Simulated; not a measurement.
# N_i (void) in Al2O3 (R-3c): charge-transition levels and formation energies, part 2 of 2

Wanted: the transition levels of a interstitial in Al2O3 (R-3c), from a cell of 80 host atoms with 1 N put in.

Place-levels on PBEsol runs: charge-transition levels and formation energies with image-charge correction and potential alignment at the atomic sites; PAW set soft_1.

So far: Set-up; The runs of each charge state; Levels against the band edges, PBEsol.

## Step 3: Levels against the band edges, PBEsol (continued)

Levels between the charges placed, in eV above the valence top:

```
        gap (eV)  (+1/0)  (0/−1)
PBEsol      6.04    1.72    3.33
```

Corrections by state:

```
charge  moment (μB)  image terms and alignment (eV)  band filling (eV)                                ε used  over the lowest of its charge, as the program ranks them, band filling apart (eV)
    +1          2.0                           0.357                  -  principal values (9.66, 9.66, 11.75)                                                                              0.000
     0          1.0                           0.000                  -                                     -                                                                              0.000
    −1          0.0                           0.041                  -  principal values (9.66, 9.66, 11.75)                                                                              0.000
    +1          0.0                           0.354                  -  principal values (9.66, 9.66, 11.75)                                                                              0.386
    −1          2.0                           0.062                  -  principal values (9.66, 9.66, 11.75)                                                                              1.419
```

The charged structures listed were also run neutral, and place-levels reads from each pair, by the potential or the spins, how wide the charge is by which they differ; that can be the carrier of either run.

```
charge  rms radius (Å)  spread where it is widest against the cell (Å)  wide from (Å)  reading
    +1             1.5                                            0.92           1.36   narrow
    −1             1.8                                            1.18           1.36   narrow
```

The neutral runs of these pairs need not share the spin of the lowest neutral state, and very wide values only mean spread over the cell.

From the program's caveats on the states, each cut to its opening words:

- charge +1 (2 μB): its displacements don't fall off away from the defect: farther atoms stand 0.024 Å off the host's places
- charge 0 (1 μB): its alignment with the host at atomic sites is doubtful: the mean over the far sites moves by -0.0537 eV from their farther parts to their nearer, more than [...]
- charge 0 (1 μB): its displacements don't fall off away from the defect: farther atoms stand 0.033 Å off the host's places
- charge −1: its displacements don't fall off away from the defect: farther atoms stand 0.028 Å off the host's places
- charge +1: its displacements don't fall off away from the defect: farther atoms stand 0.026 Å off the host's places
- charge −1 (2 μB): its displacements don't fall off away from the defect: farther atoms stand 0.02 Å off the host's places

The host's formation energy from the elements is -3.093 eV per atom; it sets how far the chemical potentials can move.

Limit set by the element alone; other compounds of these elements are not counted. Chemical potentials from the elements' reference states: Al 0.00 eV, O -5.15 eV, N 0.00 eV. Formation energies (Al-rich), with the Fermi level at the valence top and at the conduction bottom (gap 6.04 eV):

```
charge  at valence top (eV)  at conduction bottom (eV)  correction included (eV)
    +1                 5.45                      11.48                      0.36
     0                 7.17                       7.17                      0.00
    −1                10.50                       4.46                      0.04
```

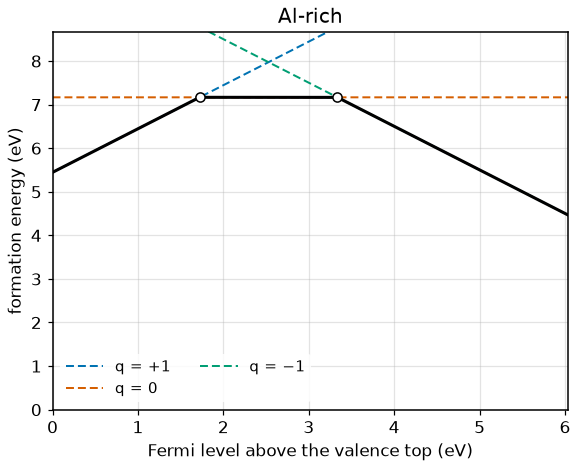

Formation energy against Fermi level; the thick line follows the lowest charge state and circles mark the transition levels.

Limit set by the element alone; other compounds of these elements are not counted. Chemical potentials from the elements' reference states: O 0.00 eV, Al -7.73 eV, N 0.00 eV. Formation energies (O-rich), with the Fermi level at the valence top and at the conduction bottom (gap 6.04 eV):

```
charge  at valence top (eV)  at conduction bottom (eV)  correction included (eV)
    +1                 5.45                      11.48                      0.36
     0                 7.17                       7.17                      0.00
    −1                10.50                       4.46                      0.04
```

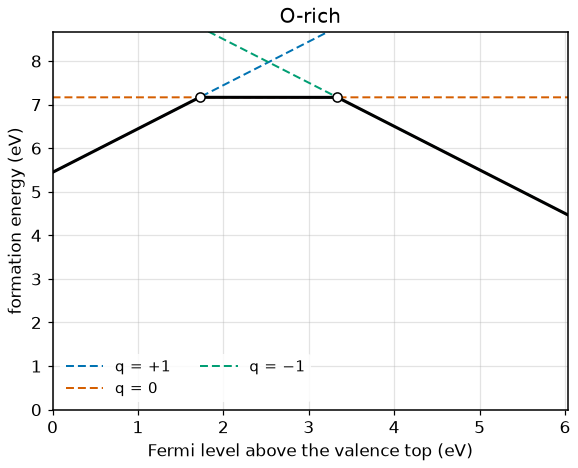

Formation energy against Fermi level; the thick line follows the lowest charge state and circles mark the transition levels.

## Step 4: Outcome

```
gap of the host                                                          : 6.04 eV (PBEsol)
level (plus 1/0)                                                         : 1.72 eV above the valence top
level (0/minus 1)                                                        : 3.33 eV above the valence top
lowest of the charges placed, just above the valence top (0.02 eV)       : +1
lowest of the charges placed, just below the conduction bottom (0.02 eV) : −1
lowest formation energy at mid-gap of the charges run, Al-rich           : 7.17 eV
lowest formation energy at mid-gap of the charges run, O-rich            : 7.17 eV
```

**Reading.** Of the charges placed (−1, 0 and +1), the lowest changes at 1.72 eV (+1/0) and 3.33 eV (0/−1) above the valence top, in a gap of 6.04 eV. Charges above +1 and below −1 were not placed, so these runs say nothing of levels that involve them. States placed: +1 at 2 μB and 0 μB; 0 at 1 μB; −1 at 0 μB and 2 μB. Other spin states or structures, where not listed, weren't placed. At charge −1, 0 and +1 the atom put in ends up to 1.5 Å from its starting place, so the name tells the start alone and the levels can join different sites. N is taken at its element; compounds, which aren't counted here, bound the chemical potentials and would shift these formation energies. The program doubts the alignment of potentials for at least one state, a sign that the cell is small. Limits: PBEsol makes the gap too small and tends to spread out bound carriers; where a gas molecule sets a chemical potential or the host's formation energy, its binding is uncorrected.

Comparison with the measured values:

```
                                                                                                 quantity  measured           PBEsol
band gap (least gap of the host; the measured gap is an optical one, which needn't be the least gap) (eV)       8.7  6.04 (-2.66 eV)
```

Measured values from pmc:5906618 (2018).

**Verdict.** The band gap is off by -2.66 eV: a clear miss. Local and semilocal functionals usually give gaps below the measured ones. An optical gap can lie under the band gap by the exciton's binding. Zero-point and thermal motion shift the measured gap.

Measured cost of this study's runs, whether or not they are used above, all on 4 threads of Arm Neoverse V1, shared host:

| run | level | formula | atoms | charge | k-mesh | cutoff | runs | wall time |
| --- | --- | --- | --- | --- | --- | --- | --- | --- |
| relaxation of atoms | PBEsol | Al32NO48 | 81 | -1 | 1×1×1 | 420 eV | 1 | 3.1 min |
| relaxation of atoms | PBEsol, spin-polarised | Al32NO48 | 81 | 0 | 1×1×1 | 420 eV | 1 | 5.9 min |
| relaxation of atoms | PBEsol | Al32NO48 | 81 | +1 | 1×1×1 | 420 eV | 1 | 2.5 min |
| relaxation of atoms | PBEsol, spin-polarised | Al32NO48 | 81 | -1 | 1×1×1 | 420 eV | 1 | 1.7 min |
| relaxation of atoms | PBEsol, spin-polarised | Al32NO48 | 81 | +1 | 1×1×1 | 420 eV | 1 | 5.1 min |
| relaxation of atoms and bands | PBEsol | Al2O3 | 10 | 0 | 2×2×2 | 420 eV | 1 | 2.9 s |
| SCF, from a saved state | PBEsol | Al32NO48 | 81 | -1 | 2×2×2 | 420 eV | 1 | 69 s |
| SCF, from a saved state | PBEsol, spin-polarised | Al32NO48 | 81 | 0 | 2×2×2 | 420 eV | 4 | 2.2 to 3.8 min each |
| SCF and fields at the nuclei, from a saved state | PBEsol, spin-polarised | Al32NO48 | 81 | 0 | 2×2×2 | 420 eV | 1 | 2.3 min |
| SCF, from a saved state | PBEsol | Al32NO48 | 81 | +1 | 2×2×2 | 420 eV | 1 | 65 s |
| SCF and fields at the nuclei, from a saved state | PBEsol, spin-polarised | Al32NO48 | 81 | -1 | 2×2×2 | 420 eV | 1 | 2.3 min |
| SCF and fields at the nuclei, from a saved state | PBEsol, spin-polarised | Al32NO48 | 81 | +1 | 2×2×2 | 420 eV | 1 | 2.6 min |
| SCF and bands | PBEsol | Al2O3 | 10 | 0 | 4×4×4 | 420 eV | 1 | 2.9 s |
| place-levels (post-processing) | PBEsol | Al32NO48 | 81 | 0 | – | – | 1 | 0.68 s |

Each time is that of one step. Some steps read the files of earlier runs, which need not all be listed here.

[Logs are printed without paths, hosts, clocks, repeated set-up lines and the standing remarks that a program may print on its own settings, such as how far it seeks lower states.]

[Hosts, paths, dates, database ids (printed as entryN), source tags and the programs' standing remarks are cut or masked in the printed files.]

[Where a table of states has a column of steps, it counts the stored structures, which are thinned; the runs took as many ionic steps or more.]

[A defect's name tells the site on which it was built; relaxed atoms can leave that site.]

[For some hosts the program warned that the k-mesh of the response run may be too coarse for force constants and the static dielectric constant; such warnings are not shown here.]
